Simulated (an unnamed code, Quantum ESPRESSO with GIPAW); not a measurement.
# Shieldings and field gradients in SiO2

Wanted: NMR shieldings and quadrupolar couplings for each site of SiO2.

Program: Quantum ESPRESSO with GIPAW 8.0dev (patched build). Level of theory: DFT, PBEsol, plane-wave PAW (pslibrary 1.0.0 recipes), scalar-relativistic, GIPAW; a patched development version of the program. Results are calculated unless marked as measured.

## Step 1: Set-up

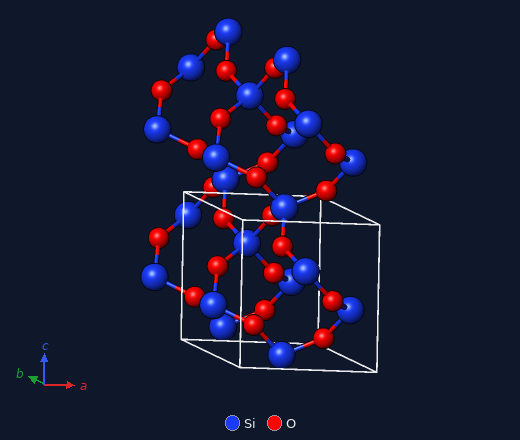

The cell as given, slightly off an axis (silicon blue, oxygen red). 1×2×2 cells are drawn. Some periodic images of atoms are drawn too.

Structure file:

```cif
data_structure
_symmetry_space_group_name_H-M 'P 1'
_symmetry_Int_Tables_number 1
_cell_length_a 4.9164
_cell_length_b 4.9164
_cell_length_c 5.4084
_cell_angle_alpha 90.000
_cell_angle_beta 90.000
_cell_angle_gamma 120.000
_cell_volume 113.21
loop_
_atom_site_label
_atom_site_type_symbol
_atom_site_fract_x
_atom_site_fract_y
_atom_site_fract_z
_atom_site_occupancy
Si1 Si 0.53344 0.53344 0.00000 1
Si2 Si 0.00000 0.46656 0.33333 1
Si3 Si 0.46656 0.00000 0.66667 1
O4 O 0.58884 0.86162 0.88560 1
O5 O 0.13838 0.72722 0.55226 1
O6 O 0.27278 0.41116 0.21893 1
O7 O 0.86162 0.58884 0.11440 1
O8 O 0.72722 0.13838 0.44774 1
O9 O 0.41116 0.27278 0.78107 1
```

The cell is an entry of the Crystallography Open Database; it need not be the form that is stable at ambient conditions.

This structure had its atoms relaxed beforehand (DFT, PBEsol, plane-wave PAW (pslibrary 1.0.0 recipes), Quantum ESPRESSO with GIPAW), starting from the database entry, since shieldings follow bond lengths closely.

## Step 2: Self-consistent run

GIPAW is a response on top of the ground state, so the wavefunctions come first. Their errors pass straight into the induced current, hence the tight threshold. No empty states are asked for: the response is solved without them. The mesh has a spacing of 0.39 Å⁻¹ at most. The PAW files were made with ld1.x from the pslibrary 1.0.0 recipes, with GIPAW reconstruction switched on.

File scf.in:

```
&control
  calculation = 'scf'
  prefix = 'x'
  outdir = './tmp/'
  pseudo_dir = './'
/
&system
  ibrav = 0
  nat = 9
  ntyp = 2
  ecutwfc = 55
  ecutrho = 330
  nbnd = 24
/
&electrons
  conv_thr = 1.0d-10
  mixing_beta = 0.7
  electron_maxstep = 100
/
ATOMIC_SPECIES
  Si 28.085 Si.pbesol-n-kjpaw_psl.1.0.0-gipaw.UPF
  O 15.999 O.pbesol-n-kjpaw_psl.1.0.0-gipaw.UPF
CELL_PARAMETERS angstrom
  4.91636000 0.00000000 0.00000000
  -2.45818000 4.25769265 0.00000000
  0.00000000 0.00000000 5.40840000
ATOMIC_POSITIONS crystal
  Si 0.53344447 0.53344447 -0.00000000
  Si -0.00000000 0.46655553 0.33333333
  Si 0.46655553 0.00000000 0.66666667
  O 0.58883525 0.86161841 0.88559599
  O 0.13838159 0.72721684 0.55226265
  O 0.27278316 0.41116475 0.21892932
  O 0.86161841 0.58883525 0.11440401
  O 0.72721684 0.13838159 0.44773735
  O 0.41116475 0.27278316 0.78107068
K_POINTS automatic
  4 4 3 1 1 1
```

The run is started by

```sh
$ mpirun -np 4 pw.x -nk 4 -in scf.in > scf.out
```

The log of the run:

```text
using ibrav=0 with symmetry is DISCOURAGED, use correct ibrav instead

     bravais-lattice index     =            0
     lattice parameter (alat)  =       9.2906  a.u.
     unit-cell volume          =     763.9825 (a.u.)^3
     number of atoms/cell      =            9
     number of atomic types    =            2
     number of electrons       =        48.00
     number of Kohn-Sham states=           24
     kinetic-energy cutoff     =      55.0000  Ry
     charge density cutoff     =     330.0000  Ry
     scf convergence threshold =      1.0E-10
     mixing beta               =       0.7000
     number of iterations used =            8  plain     mixing
     Exchange-correlation= SLA-PW-PSX-PSC
                           (   1   4  10   8   0   0   0)
[...]
Si                4.00    28.08500     Si( 1.00)
     O                 6.00    15.99900     O ( 1.00)

      6 Sym. Ops. (no inversion) found ( 4 have fractional translation)
[...]
number of k points=    16
[...]
Dense  grid:    77219 G-vectors     FFT dimensions: (  54,  54,  60)

     Smooth grid:    42001 G-vectors     FFT dimensions: (  45,  45,  54)

     Check: negative core charge=   -0.000003

     Initial potential from superposition of free atoms

     starting charge      47.9984, renormalised to      48.0000
     Starting wfcs are   36 randomized atomic wfcs

     Self-consistent Calculation

     iteration #  1     ecut=    55.00 Ry     beta= 0.70
     Davidson diagonalization with overlap
     ethr =  1.00E-02,  avg # of iterations =  2.0

     total energy              =    -382.86004868 Ry
     estimated scf accuracy    <       2.79186815 Ry

     iteration #  2     ecut=    55.00 Ry     beta= 0.70
     Davidson diagonalization with overlap
     ethr =  5.82E-03,  avg # of iterations =  6.6

     total energy              =    -384.65416457 Ry
     estimated scf accuracy    <       1.08169417 Ry

     iteration #  3     ecut=    55.00 Ry     beta= 0.70
     Davidson diagonalization with overlap
     ethr =  2.25E-03,  avg # of iterations =  2.0

     total energy              =    -384.60568971 Ry
     estimated scf accuracy    <       0.32084820 Ry

[...]
total energy              =    -384.89085052 Ry
[...]
iteration # 42     ecut=    55.00 Ry     beta= 0.70
     Davidson diagonalization with overlap
     ethr =  2.94E-13,  avg # of iterations =  4.1

     total energy              =    -384.89085052 Ry
     estimated scf accuracy    <          3.1E-10 Ry

     iteration # 43     ecut=    55.00 Ry     beta= 0.70
     Davidson diagonalization with overlap
     ethr =  2.94E-13,  avg # of iterations =  8.7

     End of self-consistent calculation
     [one-electron energies left out]

!    total energy              =    -384.89085052 Ry
     total all-electron energy =     -2638.211083 Ry
     estimated scf accuracy    <          5.0E-11 Ry

     The total energy is the sum of the following terms:
     one-electron contribution =     -98.84803497 Ry
     hartree contribution      =      76.53942109 Ry
     xc contribution           =     -63.59187816 Ry
     ewald contribution        =    -140.30717694 Ry
     one-center paw contrib.   =    -158.68318155 Ry

     convergence has been achieved in  43 iterations
[...]
JOB DONE.
```

Elapsed: 2 min, on 4 MPI ranks of Arm Neoverse V1, shared host; peak memory 0.67 GiB.

It converged in 43 cycles to an estimated accuracy of 5e-11 Ry, on 16 irreducible k-points.

## Step 3: Shieldings

The job finds the current that a weak uniform field induces (applied as a long wave, q_gipaw) and the field that this current makes at each nucleus. On atoms with p or d valence electrons much of the paramagnetic part arises close to the nucleus, where the PAW partial waves rebuild the true states. pawproj makes the reconstruction use the PAW data sets' own projectors.

File nmr.in:

```
&inputgipaw
  job = 'nmr'
  prefix = 'x'
  tmp_dir = './tmp/'
  restart_mode = 'from_scratch'
  verbosity = 'low'
  q_gipaw = 0.01
  spline_ps = .true.
  conv_threshold = 1.0d-11
  use_nmr_macroscopic_shape = .false.
  pawproj(1) = .true.
  pawproj(2) = .true.
/
```

The run is started by

```sh
$ mpirun -np 4 gipaw.x -in nmr.in > nmr.out
```

The log of the run:

```text
[banner, memory and clock lines left out]
[a note of our patched build left out]

     Parallelizing q-star over 1 images

     IMPORTANT: XC functional enforced from input :
     Exchange-correlation= PBESOL
                           (   1   4  10   8   0   0   0)
     Any further DFT definition will be discarded
     Please, verify this is what you really want

     Check: negative core charge=   -0.000003
[...]
WARNING: some symmetry operations do not permute x, y and z, so the susceptibility and the shape term are
     wrong: all shieldings move alike (in wurtzite BN nosym gave 13 and 6 ppm more at 3 and 6 points an axis).
     Run pw.x with nosym, and raise the mesh until the susceptibility stays

     alpha_pv=     38.3157 eV

     spline_ps is .false., expect some extrapolation errors

     q-space interpolation up to    66.00 Rydberg

     GIPAW job: nmr
     NMR macroscopic correction: no
[...]
Computing the magnetic susceptibility     isolve=0    ethr=  0.1000E-10
     Starting from scratch
     k-point #    1 of    16      pool #  1    cpu time:       1.1
[...]
End of magnetic susceptibility calculation

     f-sum rule (1st term):
           -45.2239          0.0000          0.0000
            -0.0000        -45.2239          0.0000
             0.0000          0.0000        -45.2255

     f-sum rule (2nd term):
            -1.0389          0.0000          0.0000
            -0.0000         -1.0389          0.0000
             0.0000          0.0000         -1.0369

     f-sum rule (should be   -46.2605):
           -46.2628          0.0000          0.0000
            -0.0000        -46.2628          0.0000
             0.0000          0.0000        -46.2624

[... susceptibilities left out ...]
     Contributions to the NMR chemical shifts: -------------------------------

     Macroscopic shape contribution in ppm:                    0.00
             0.0000          0.0000          0.0000
             0.0000          0.0000          0.0000
             0.0000          0.0000          0.0000

     Core contribution in ppm:

     Atom  1  Si  pos: (  0.266722  0.461976  0.000000)  core sigma:         836.91
     Atom  2  Si  pos: ( -0.233278  0.404049  0.366694)  core sigma:         836.91
     Atom  3  Si  pos: (  0.466556  0.000000  0.733388)  core sigma:         836.91
     Atom  4  O   pos: (  0.158026  0.746183  0.974228)  core sigma:         270.50
     Atom  5  O   pos: ( -0.225227  0.629788  0.607534)  core sigma:         270.50
     Atom  6  O   pos: (  0.067201  0.356079  0.240840)  core sigma:         270.50
     Atom  7  O   pos: (  0.567201  0.509946  0.125854)  core sigma:         270.50
     Atom  8  O   pos: (  0.658026  0.119842  0.492548)  core sigma:         270.50
     Atom  9  O   pos: (  0.274773  0.236237  0.859242)  core sigma:         270.50

     Bare contribution in ppm:

     Atom  1  Si  pos: (  0.266722  0.461976  0.000000)  bare sigma:         -27.61
[...]
Atom  2  Si  pos: ( -0.233278  0.404049  0.366694)  bare sigma:         -27.61
[...]
Atom  3  Si  pos: (  0.466556  0.000000  0.733388)  bare sigma:         -27.61
[...]
Atom  4  O   pos: (  0.158026  0.746183  0.974228)  bare sigma:          57.22
[...]
Atom  5  O   pos: ( -0.225227  0.629788  0.607534)  bare sigma:          57.22
[...]
Atom  6  O   pos: (  0.067201  0.356079  0.240840)  bare sigma:          57.22
[...]
Atom  7  O   pos: (  0.567201  0.509946  0.125854)  bare sigma:          57.22
[...]
Atom  8  O   pos: (  0.658026  0.119842  0.492548)  bare sigma:          57.22
[...]
Atom  9  O   pos: (  0.274773  0.236237  0.859242)  bare sigma:          57.22
[...]
Diamagnetic contribution in ppm:

     Atom  1  Si  pos: (  0.266722  0.461976  0.000000)  dia sigma:           1.87
[...]
Atom  2  Si  pos: ( -0.233278  0.404049  0.366694)  dia sigma:           1.87
[...]
Atom  3  Si  pos: (  0.466556  0.000000  0.733388)  dia sigma:           1.87
[...]
Atom  4  O   pos: (  0.158026  0.746183  0.974228)  dia sigma:          18.46
[...]
Atom  5  O   pos: ( -0.225227  0.629788  0.607534)  dia sigma:          18.46
[...]
Atom  6  O   pos: (  0.067201  0.356079  0.240840)  dia sigma:          18.46
[...]
Atom  7  O   pos: (  0.567201  0.509946  0.125854)  dia sigma:          18.46
[...]
Atom  8  O   pos: (  0.658026  0.119842  0.492548)  dia sigma:          18.46
[...]
Atom  9  O   pos: (  0.274773  0.236237  0.859242)  dia sigma:          18.46
[...]
Paramagnetic contribution in ppm:

     Atom  1  Si  pos: (  0.266722  0.461976  0.000000)  para sigma:        -384.28
[...]
Atom  2  Si  pos: ( -0.233278  0.404049  0.366694)  para sigma:        -384.28
[...]
Atom  3  Si  pos: (  0.466556  0.000000  0.733388)  para sigma:        -384.28
[...]
Atom  4  O   pos: (  0.158026  0.746183  0.974228)  para sigma:          60.49
[...]
Atom  5  O   pos: ( -0.225227  0.629788  0.607534)  para sigma:          60.49
[...]
Atom  6  O   pos: (  0.067201  0.356079  0.240840)  para sigma:          60.49
[...]
Atom  7  O   pos: (  0.567201  0.509946  0.125854)  para sigma:          60.49
[...]
Atom  8  O   pos: (  0.658026  0.119842  0.492548)  para sigma:          60.49
[...]
Atom  9  O   pos: (  0.274773  0.236237  0.859242)  para sigma:          60.49
[...]
Paramagnetic US occ-occ contribution in ppm:

     Atom  1  Si  pos: (  0.266722  0.461976  0.000000)  para_oo sigma:          -3.49
[...]
Atom  2  Si  pos: ( -0.233278  0.404049  0.366694)  para_oo sigma:          -3.49
[...]
Atom  3  Si  pos: (  0.466556  0.000000  0.733388)  para_oo sigma:          -3.49
[...]
Atom  4  O   pos: (  0.158026  0.746183  0.974228)  para_oo sigma:          -2.16
[...]
Atom  5  O   pos: ( -0.225227  0.629788  0.607534)  para_oo sigma:          -2.16
[...]
Atom  6  O   pos: (  0.067201  0.356079  0.240840)  para_oo sigma:          -2.16
[...]
Atom  7  O   pos: (  0.567201  0.509946  0.125854)  para_oo sigma:          -2.16
[...]
Atom  8  O   pos: (  0.658026  0.119842  0.492548)  para_oo sigma:          -2.16
[...]
Atom  9  O   pos: (  0.274773  0.236237  0.859242)  para_oo sigma:          -2.16
[...]
Paramagnetic US L_R Q_R contribution in ppm:

     Atom  1  Si  pos: (  0.266722  0.461976  0.000000)  para_lq sigma:           1.98
[...]
Atom  2  Si  pos: ( -0.233278  0.404049  0.366694)  para_lq sigma:           1.98
[...]
Atom  3  Si  pos: (  0.466556  0.000000  0.733388)  para_lq sigma:           1.98
[...]
Atom  4  O   pos: (  0.158026  0.746183  0.974228)  para_lq sigma:        -202.81
[...]
Atom  5  O   pos: ( -0.225227  0.629788  0.607534)  para_lq sigma:        -202.81
[...]
Atom  6  O   pos: (  0.067201  0.356079  0.240840)  para_lq sigma:        -202.81
[...]
Atom  7  O   pos: (  0.567201  0.509946  0.125854)  para_lq sigma:        -202.81
[...]
Atom  8  O   pos: (  0.658026  0.119842  0.492548)  para_lq sigma:        -202.81
[...]
Atom  9  O   pos: (  0.274773  0.236237  0.859242)  para_lq sigma:        -202.81
[...]
Total NMR chemical shifts in ppm: ---------------------------------------
     (adopting the Simpson convention for anisotropy and asymmetry)-----------

     Atom  1  Si  pos: (  0.266722  0.461976  0.000000)  Total sigma:         425.39
           426.8345         -0.3240         -7.5260
            -0.3240        426.4603          4.3451
            12.7663         -7.3706        422.8775

     Si      1    anisotropy:     -6.16    eta:    0.5704
[...]
Atom  2  Si  pos: ( -0.233278  0.404049  0.366694)  Total sigma:         425.39
[... its tensor is left out ...]
     Atom  3  Si  pos: (  0.466556  0.000000  0.733388)  Total sigma:         425.39
[... its tensor is left out ...]
     Atom  4  O   pos: (  0.158026  0.746183  0.974228)  Total sigma:         201.70
           189.8860        -22.7779         20.0073
           -21.6262        211.8401        -26.9467
            21.2125        -26.1155        203.3591

     O       4    anisotropy:     72.11    eta:    0.1362
[...]
Atom  5  O   pos: ( -0.225227  0.629788  0.607534)  Total sigma:         201.70
[... its tensor is left out ...]
     Atom  6  O   pos: (  0.067201  0.356079  0.240840)  Total sigma:         201.70
[... its tensor is left out ...]
     Atom  7  O   pos: (  0.567201  0.509946  0.125854)  Total sigma:         201.70
[... its tensor is left out ...]
     Atom  8  O   pos: (  0.658026  0.119842  0.492548)  Total sigma:         201.70
[... its tensor is left out ...]
     Atom  9  O   pos: (  0.274773  0.236237  0.859242)  Total sigma:         201.70
[... its tensor is left out ...]
```

Elapsed: 6.9 min, on 4 MPI ranks; peak memory 0.41 GiB; 28 min of CPU time.

(Continued in part 2 of 2.)

[Banner, clock, file and message-heading lines were taken out of the pw.x and gipaw.x logs.]

[Logs are printed without paths, hosts, clocks, repeated set-up lines and the standing remarks that a program may print on its own settings, such as how far it seeks lower states.]

[Hosts, paths, dates, database ids (printed as entryN), source tags and the programs' standing remarks are cut or masked in the printed files.]

[Where no reference line passes its bar on scatter, no shift is given, so a measured shift of this compound may stand uncompared.]
